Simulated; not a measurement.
# A hop: V_S in SrZrS₃

An S vacancy in SrZrS₃ (Pnma), in a supercell of 40 atoms with charge +2. A path for an S atom between two relaxed sites was found by the nudged elastic band method with three images, the highest of which climbs to the saddle (PBEsol). Points are images; the line only guides the eye.

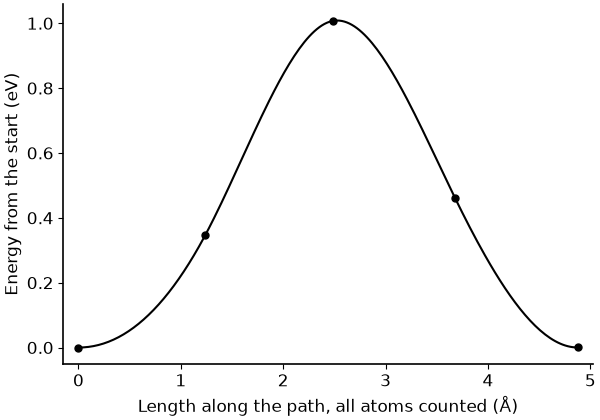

The barrier is 1.01 eV, the same both ways to within 0.01 eV. At the highest image the moving S atom is 2.33 Å from its nearest neighbour, a Zr atom, against 2.47 Å at the start. With an assumed attempt frequency of 10¹³ per second, that means less than one hop in a quarter of an hour at 300 K. Charged cells stand in a uniform background.

Unless a measurement is named, the values are calculated.

Measured cost: 2.5 min on 4 threads of Arm Neoverse V2, shared host (nudged elastic band, PBEsol, Sr8Zr8S23, 39 atoms, charge +2, k-mesh 1×1×1, cutoff 420 eV).
